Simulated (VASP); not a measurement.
# Absorption of RbCdF3 from time-dependent hybrids, part 2 of 5

Wanted: excitation energies of RbCdF3 by functional. The cell has space group Pm-3m, a computed entry that need not be the common form of this compound. The start is a computed cell from the Materials Project.

VASP 6.6.1, plane waves and PAW; the level of theory is named at each step.

So far. Step 2 (Relaxation): The forces stay under 1e-4 eV/Å. Step 4 (Empty bands, functional LDA): WAVECAR now holds 40 bands for 42 electrons. Its independent-particle dielectric tensor has xx, yy, zz = 2.4, 2.4, 2.4 on this mesh, which isn't tested for convergence in mesh or bands and lacks local fields.

### 5. Casida equation on LDA

This step: time-dependent LDA, Casida form; plane waves and PAW (Cd, Rb_sv, F) (VASP 6.6.1).

The Casida equation, in the Tamm-Dancoff approximation (ANTIRES = 0), couples the pairs by a local exchange-correlation kernel; a semilocal kernel is short-ranged.

File INCAR:

```
SYSTEM = RbCdF3
PREC = Accurate
ENCUT = 420
ISMEAR = 0
SIGMA = 0.01
LREAL = .FALSE.
GGA = CA
NBANDS = 40
ALGO = TDHF
NBANDSO = 6
NBANDSV = 4
OMEGAMAX = 25
NEDOS = 1000
CSHIFT = 0.1
PRECFOCK = Fast
LWAVE = .FALSE.
LCHARG = .FALSE.
ANTIRES = 0
LFXC = .TRUE.
LADDER = .FALSE.
```

File POSCAR:

```
RbCdF3
1.0
    4.4249807300      0.0000000000      0.0000000000
    0.0000000000      4.4249807300      0.0000000000
    0.0000000000      0.0000000000      4.4249807300
Cd Rb F
1 1 3
Direct
    0.5000000000      0.5000000000      0.5000000000
    0.0000000000      0.0000000000      0.0000000000
    0.0000000000      0.5000000000      0.5000000000
    0.5000000000      0.0000000000      0.5000000000
    0.5000000000      0.5000000000      0.0000000000
```

File KPOINTS:

```
Automatic mesh
0
Gamma
4 4 4
0 0 0
```

The projector-augmented-wave data sets are Cd, Rb_sv and F (PBE family, release 64).

Command:

```console
$ mpirun -np 4 vasp_std
```

What it wrote:

```text
[banner, memory and clock lines left out]
running    4 mpi-ranks, on    1 nodes
 distrk:  each k-point on    4 cores,    1 groups
 distr:  one band on    1 cores,    4 groups

 POSCAR found type information on POSCAR CdRbF
 POSCAR found :  3 types and       5 ions
|                                                                             |
|               ----> ADVICE to this user running VASP <----                  |
|                                                                             |
|     You enforced a specific xc type in the INCAR file but a different       |
|     [... a line on the potential file left out ...]
|     I HOPE YOU KNOW WHAT YOU ARE DOING!                                     |
|                                                                             |

|                                                                             |
|           W    W    AA    RRRRR   N    N  II  N    N   GGGG   !!!           |
|           W    W   A  A   R    R  NN   N  II  NN   N  G    G  !!!           |
|           W    W  A    A  R    R  N N  N  II  N N  N  G       !!!           |
|           W WW W  AAAAAA  RRRRR   N  N N  II  N  N N  G  GGG   !            |
|           WW  WW  A    A  R   R   N   NN  II  N   NN  G    G                |
|           W    W  A    A  R    R  N    N  II  N    N   GGGG   !!!           |
|                                                                             |
|     The default for ENCUTGWSOFT is different in this version of VASP.       |
|     please manually set ENCUTGWSOFT =280 in the INCAR file.                 |
|                                                                             |

 LDA part: xc-table for (Slater(with rela. corr.)+CA(PZ))
 , standard interpolation
 found WAVECAR, reading the header
 POSCAR, INCAR and KPOINTS ok, starting setup
 FFT: planning ... GRIDC
 FFT: planning ... GRID_SOFT
 FFT: planning ... GRID
 reading WAVECAR
 the WAVECAR file was read successfully
 initial charge from wavefunction
 available memory per node:    161.49 GB, setting MAXMEM to    165367

 The Fermi energy was updated, please check that it is located mid-gap
 values below the HOMO (VB) or above the LUMO (CB) will cause erroneous energies
 E-fermi :  -0.4068

 the WAVEDER file was read successfully
 responsefunction array rank=     936
 LDA part: xc-table for (Slater(with rela. corr.)+CA(PZ))
 , standard interpolation

 min. memory requirement per mpi rank    102.5 MB, per node    409.9 MB

 Doing            0  frequencies on each core in blocks of            0
 parallelization over k-points
 Using distributed matrix
 Using distributed eigensolver
 allocating two-electron 4 orbital integral table    6    4    6    4
 BSE setting up matrix
 available memory per node:    161.40 GB, setting MAXMEM to    165272
 Calculate matrix elements of the BSE Hamiltonian:
 Workload is divided into blocks of two-electron 4 orbital integrals computed in
  parallel.
 Each block/integral has dimensions  of (   6,   4,   6,   4) orbitals
 Total number of blocks/integrals:                 2080
 Number of spins:                                     1
 Number of kpoints:                                  64
 Spin channel:                                        1
  Number of blocks of unoccupied bands:               1
  Number of blocks of occupied bands:                 1
 Number of rows/columns of blocks:                   64

                                                        Time (sec)
               Integrals                 Ranks       Real         CPU
  [         1 -        256/      2080]     4         1.12        0.00
  [       257 -        512/      2080]     4         2.09        0.00
  [       513 -        768/      2080]     4         3.05        0.00
  [       769 -       1024/      2080]     4         4.00        0.00
  [      1025 -       1280/      2080]     4         4.96        0.00
  [      1281 -       1536/      2080]     4         5.92        0.00
  [      1537 -       1792/      2080]     4         6.89        0.00
  [      1793 -       2048/      2080]     4         7.85        0.00
  [      2049 -       2080/      2080]     4         8.09        0.00

 BSE redistributing all elements
 BSE diagonalizing matrix PDSYEVX_ZHEEVX_DESC
 BSE calculating oscillator strength
```

Wall time 12 s (4 MPI ranks of AMD EPYC 7R43, shared host); peak memory 0.69 GiB.

OUTCAR, selected parts (step 5):

```text
   k-points           NKPTS =     10   k-points in BZ     NKDIM =     64   number of bands    NBANDS=     40

   NELECT =      42.0000    total number of electrons

 E-fermi :  -0.4068

[... 7 parts as in an earlier step ...]

[... 2 further parts left out ...]
```

This step gave:

```yaml
lowest_excitation: 4.457 eV
```

The imaginary dielectric function has structure finer than the step of the table below, so its rows give means over 2 eV, whole bins alone (the curve runs from 0 to 25 eV). Peaks (eV: height): xx 4.4: 0.593, 5.7: 2.80, 6.3: 2.84, 7.4: 1.78, 8.0: 1.13, 9.2: 1.14, 10.2: 1.32; zz 4.4: 0.593, 5.7: 2.80, 6.3: 2.84, 7.4: 1.78, 8.0: 1.13, 9.2: 1.14, 10.2: 1.32.

From 6 filled and 4 empty bands alone, without any pair above OMEGAMAX = 25 eV, so strength is missing wherever others contribute; lines are broadened by CSHIFT, which also makes the tail under the first line. The imaginary dielectric function by photon energy; means over each step:

```
photon energy (eV)       xx       zz
                 2  0.00665  0.00664
                 4    0.120    0.120
                 6     1.16     1.16
                 8    0.866    0.866
                10    0.900    0.885
                12    0.115    0.111
                14  0.00754  0.00740
                16  0.00336  0.00331
                18  0.00192  0.00189
                20  0.00123  0.00122
                22   8.5e-4   8.4e-4
                24   6.1e-4   6.1e-4
```

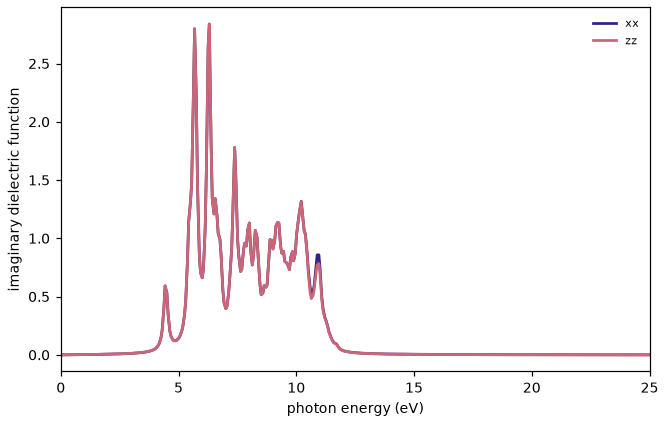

Imaginary dielectric function against photon energy.

The lowest excitation lies at 4.457 eV, +3 meV against the direct gap of these orbitals. No second mesh in this session tests these energies, peaks and heights.

### 6. Random-phase approximation on LDA

This step: RPA spectrum on LDA; plane waves and PAW (Cd, Rb_sv, F) (VASP 6.6.1).

With the exchange-correlation kernel off, only the local fields remain: the random-phase approximation.

Edit INCAR of step 5 so:

```diff
@@ -18,3 +18,3 @@
 ANTIRES = 0
-LFXC = .TRUE.
+LFXC = .FALSE.
 LADDER = .FALSE.
```

POSCAR is that of step 5.

KPOINTS is that of step 5.

Command:

```console
$ mpirun -np 4 vasp_std
```

What it wrote:

```text
[banner, memory and clock lines left out]
 LDA part: xc-table for (Slater(with rela. corr.)+CA(PZ))
 , standard interpolation
 found WAVECAR, reading the header
 POSCAR, INCAR and KPOINTS ok, starting setup
 FFT: planning ... GRIDC
 FFT: planning ... GRID_SOFT
 FFT: planning ... GRID
 reading WAVECAR
 the WAVECAR file was read successfully
 initial charge from wavefunction
 available memory per node:    160.90 GB, setting MAXMEM to    164762

 Doing            0  frequencies on each core in blocks of            0
 parallelization over k-points
 Using distributed matrix
 Using distributed eigensolver
 allocating two-electron 4 orbital integral table    6    4    6    4
 BSE setting up matrix
 available memory per node:    160.93 GB, setting MAXMEM to    164794
 Calculate matrix elements of the BSE Hamiltonian:
 Workload is divided into blocks of two-electron 4 orbital integrals computed in
  parallel.
 Each block/integral has dimensions  of (   6,   4,   6,   4) orbitals
 Total number of blocks/integrals:                 2080
 Number of spins:                                     1
 Number of kpoints:                                  64
 Spin channel:                                        1
  Number of blocks of unoccupied bands:               1
  Number of blocks of occupied bands:                 1
 Number of rows/columns of blocks:                   64

                                                        Time (sec)
               Integrals                 Ranks       Real         CPU
  [         1 -        256/      2080]     4         1.13        0.00
  [       257 -        512/      2080]     4         2.25        0.00
  [       513 -        768/      2080]     4         3.36        0.00
  [       769 -       1024/      2080]     4         4.46        0.00
  [      1025 -       1280/      2080]     4         5.47        0.00
  [      1281 -       1536/      2080]     4         6.48        0.00
  [      1537 -       1792/      2080]     4         7.49        0.00
  [      1793 -       2048/      2080]     4         8.49        0.00
  [      2049 -       2080/      2080]     4         8.63        0.00

[... 7 parts as in an earlier step ...]
```

It took 13 s on 4 MPI ranks; peak memory 0.67 GiB.

From OUTCAR (step 6):

```text
   NELECT =      42.0000    total number of electrons

 E-fermi :  -0.4068

[... 8 parts as in an earlier step ...]

[... 2 further parts left out ...]
```

Numbers from this step:

* lowest excitation: 4.459 eV

The imaginary dielectric function has structure finer than the step of the table below, so its rows give means over 1 eV, whole bins alone (the curve runs from 0 to 25 eV). Peaks (eV: height): xx 5.7: 2.65, 6.3: 2.82, 7.4: 1.74, 8.0: 1.14, 9.3: 1.11, 10.2: 1.31, 11.0: 0.990; zz 4.4: 0.561, 5.7: 2.65, 6.3: 2.82, 7.4: 1.74, 8.0: 1.15, 9.3: 1.11, 10.2: 1.31.

From 6 filled and 4 empty bands alone, without any pair above OMEGAMAX = 25 eV, so strength is missing wherever others contribute; lines are broadened by CSHIFT, which also makes the tail under the first line. Table of imaginary dielectric function by photon energy; means over each step:

```
photon energy (eV)       xx       zz
                 1  0.00250  0.00250
                 2  0.00602  0.00602
                 3   0.0134   0.0134
                 4    0.128    0.128
                 5    0.324    0.324
                 6     1.55     1.55
                 7    0.930    0.930
                 8    0.894    0.894
                 9    0.829    0.830
                10    0.982    0.981
                11    0.610    0.573
                12   0.0576   0.0563
                13   0.0139   0.0136
                14  0.00753  0.00740
                15  0.00485  0.00479
                16  0.00341  0.00337
                17  0.00253  0.00249
                18  0.00195  0.00192
                19  0.00154  0.00152
                20  0.00125  0.00123
                21  0.00103  0.00102
                22   8.6e-4   8.5e-4
                23   7.3e-4   7.3e-4
                24   6.2e-4   6.1e-4
```

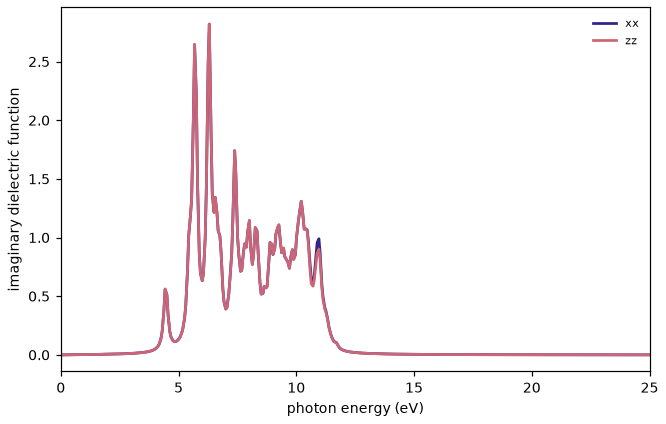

Imaginary dielectric function against photon energy.

The lowest excitation lies at 4.459 eV, +4 meV against the direct gap of these orbitals. No second mesh in this session tests these energies, peaks and heights.

### 7. Orbitals for ground state at PBE0

This step: LDA; plane waves and PAW (Cd, Rb_sv, F) (VASP 6.6.1).

A hybrid converges faster from good orbitals, so a cheap LDA run writes WAVECAR first.

File INCAR:

```
SYSTEM = RbCdF3
PREC = Accurate
ENCUT = 420
EDIFF = 1E-05
NELM = 100
ISMEAR = 0
SIGMA = 0.01
LREAL = .FALSE.
ALGO = Normal
GGA = CA
NBANDS = 27
LORBIT = 11
LWAVE = .TRUE.
LCHARG = .FALSE.
KPAR = 4
```

POSCAR is that of step 6.

KPOINTS is that of step 6.

Command:

```console
$ mpirun -np 4 vasp_std
```

What it wrote:

```text
[... set-up lines as in an earlier step ...]
 entering main loop
       N       E                     dE             d eps       ncg     rms          rms(c)
[... 12 cycles as in an earlier step ...]
DAV:  13    -0.218832173208E+02    0.10587E-05   -0.69453E-06   341   0.206E-02
   1 F= -.21883217E+02 E0= -.21883217E+02  d E =-.671588E-30
 writing wavefunctions
```

The job ended after 9 s (4 MPI ranks; peak memory 0.51 GiB).

OUTCAR, selected parts (step 7):

```text
   NELECT =      42.0000    total number of electrons

 E-fermi :  -1.7769

 k-point     1 :       0.0000    0.0000    0.0000
  band No.  band energies     occupation
    ...
     17      -3.5575      2.00000
     18      -3.5575      2.00000
     19      -3.4145      2.00000
     20      -3.4145      2.00000
     21      -3.4145      2.00000
     22       1.0406      0.00000
     23       6.0542      0.00000
     24       6.0542      0.00000
     25       6.8378      0.00000
     26       8.7488      0.00000
    ...

  Total       -4.3515531     -4.3515531     -4.3515531     -0.0000000      0.0000000     -0.0000000
  in kB      -80.4675385    -80.4675385    -80.4675385     -0.0000000      0.0000000     -0.0000000
  external PRESSURE =     -80.4675385 kB  Pullay stress =       0.0000000 kB

  FREE ENERGIE OF THE ION-ELECTRON SYSTEM (eV)
  ---------------------------------------------------
  free  energy   TOTEN  =       -21.8832173208 eV

  energy  without entropy=      -21.8832173208  energy(sigma->0) =      -21.88321732

[... 9 parts as in an earlier step ...]

[... 9 further parts left out ...]
```

This step gave:

```
pressure          : -8.047 GPa
gap on the k-mesh : 2.896 eV
```

The run ends at a pressure of -8.05 GPa.

### 8. Ground state at PBE0

This step: PBE0; plane waves and PAW (Cd, Rb_sv, F) (VASP 6.6.1).

Many-body steps start from the orbitals of a self-consistent run, here PBE0. EDIFF is tight for accurate orbitals, and a narrow smearing avoids fractional occupations.

File INCAR:

```
SYSTEM = RbCdF3
PREC = Accurate
ENCUT = 420
EDIFF = 1E-08
NELM = 100
ISMEAR = 0
SIGMA = 0.01
LREAL = .FALSE.
ALGO = Normal
LHFCALC = .TRUE.
AEXX = 0.25
GGA = PE
LASPH = .TRUE.
NBANDS = 27
PRECFOCK = Fast
LORBIT = 11
LWAVE = .TRUE.
LCHARG = .FALSE.
KPAR = 4
```

POSCAR is that of step 7.

KPOINTS is that of step 7.

The WAVECAR or CHGCAR of an earlier step is read.

Command:

```console
$ mpirun -np 4 vasp_std
```

What it wrote:

```text
[banner, memory and clock lines left out]
running    4 mpi-ranks, on    1 nodes
 distrk:  each k-point on    1 cores,    4 groups
 distr:  one band on    1 cores,    1 groups

 POSCAR found type information on POSCAR CdRbF
 POSCAR found :  3 types and       5 ions
 LDA part: xc-table for (Slater+PW92), standard interpolation
 found WAVECAR, reading the header
 POSCAR, INCAR and KPOINTS ok, starting setup
 FFT: planning ... GRIDC
 FFT: planning ... GRID_SOFT
 FFT: planning ... GRID
 reading WAVECAR
 the WAVECAR file was read successfully
 initial charge from wavefunction
 entering main loop
       N       E                     dE             d eps       ncg     rms          rms(c)
DAV:   1    -0.258629908879E+02   -0.25863E+02   -0.26966E+00   565   0.123E+01    0.290E+00
DAV:   2    -0.257801213674E+02    0.82870E-01   -0.20972E-01   577   0.374E+00    0.144E+00
DAV:   3    -0.257628317325E+02    0.17290E-01   -0.11421E-01   628   0.240E+00    0.757E-01
DAV:   4    -0.257642378885E+02   -0.14062E-02   -0.71189E-03   637   0.832E-01    0.485E-01
DAV:   5    -0.257634071304E+02    0.83076E-03   -0.18903E-03   639   0.472E-01    0.293E-01
DAV:   6    -0.257633536256E+02    0.53505E-04   -0.41291E-04   594   0.165E-01    0.178E-01
DAV:   7    -0.257633169183E+02    0.36707E-04   -0.23216E-05   698   0.589E-02    0.104E-01
DAV:   8    -0.257633083827E+02    0.85356E-05   -0.21701E-05   618   0.376E-02    0.624E-02
DAV:   9    -0.257633087768E+02   -0.39408E-06   -0.55195E-06   626   0.213E-02    0.394E-02
DAV:  10    -0.257633096081E+02   -0.83129E-06   -0.17520E-06   608   0.132E-02    0.244E-02
DAV:  11    -0.257633103001E+02   -0.69203E-06   -0.71490E-07   618   0.788E-03    0.149E-02
DAV:  12    -0.257633107168E+02   -0.41670E-06   -0.29063E-07   605   0.463E-03    0.908E-03
DAV:  13    -0.257633109448E+02   -0.22801E-06   -0.13438E-07   627   0.303E-03    0.560E-03
DAV:  14    -0.257633110619E+02   -0.11707E-06   -0.60049E-08   605   0.205E-03    0.347E-03
DAV:  15    -0.257633111186E+02   -0.56716E-07   -0.26958E-08   600   0.138E-03    0.215E-03
DAV:  16    -0.257633111451E+02   -0.26528E-07   -0.11786E-08   445   0.914E-04    0.133E-03
DAV:  17    -0.257633111567E+02   -0.11555E-07   -0.63036E-09   440   0.692E-04    0.822E-04
DAV:  18    -0.257633111615E+02   -0.48844E-08   -0.28029E-09   404   0.455E-04
   1 F= -.25763311E+02 E0= -.25763311E+02  d E =-.305377E-19
 writing wavefunctions
```

Run time: 11 min. Hardware: 4 MPI ranks; peak memory 0.68 GiB; 41 min of CPU time.

From OUTCAR (step 8):

```text
   k-points           NKPTS =     10   k-points in BZ     NKDIM =     64   number of bands    NBANDS=     27

   NELECT =      42.0000    total number of electrons

  exchange ACFDT corr.  =         0.00000000  see jH, gK, PRB 81, 115126

 E-fermi :  -3.1972

 k-point     1 :       0.0000    0.0000    0.0000
  band No.  band energies     occupation
    ...
     17      -5.2047      2.00000
     18      -5.2047      2.00000
     19      -4.9929      2.00000
     20      -4.9929      2.00000
     21      -4.9929      2.00000
     22       2.6932      0.00000
     23       7.5325      0.00000
     24       7.5325      0.00000
     25       8.6719      0.00000
     26      10.2768      0.00000
    ...

 POSITION                                       TOTAL-FORCE (eV/Angst)
 -----------------------------------------------------------------------------------
      2.21249      2.21249      2.21249         0.000000      0.000000      0.000000
      0.00000      0.00000      0.00000         0.000000      0.000000      0.000000
      0.00000      2.21249      2.21249         0.000000      0.000000      0.000000
      2.21249      0.00000      2.21249         0.000000      0.000000      0.000000
      2.21249      2.21249      0.00000         0.000000      0.000000      0.000000
 -----------------------------------------------------------------------------------
    total drift:                               -0.000000      0.000000     -0.000000

  FREE ENERGIE OF THE ION-ELECTRON SYSTEM (eV)
  ---------------------------------------------------
  free  energy   TOTEN  =       -25.7633111615 eV

  energy  without entropy=      -25.7633111615  energy(sigma->0) =      -25.76331116

[... 7 parts as in an earlier step ...]

[... 9 further parts left out ...]
```

This step gave:

```yaml
free_energy_toten: -25.76 eV
fermi_energy: -3.197 eV
gap_on_the_k_mesh: 5.951 eV
least_direct_gap_on_the_k_mesh: 7.686 eV
```

[end of part 2 of 5]

[Lines on the potential files, build, host, timing and source positions are cut from VASP's logs without a mark.]

[Logs are printed without paths, hosts, clocks, repeated set-up lines and the standing remarks that a program may print on its own settings, such as how far it seeks lower states.]

[Hosts, paths, dates, database ids (printed as entryN), source tags and the programs' standing remarks are cut or masked in the printed files.]

[Pressures printed for these runs are not shown converged in the cutoff: they can be off by several GPa and have the wrong sign.]

[In band tables of VASP the shares of atoms and orbitals are scaled to a sum of 1 inside the atoms' spheres.]
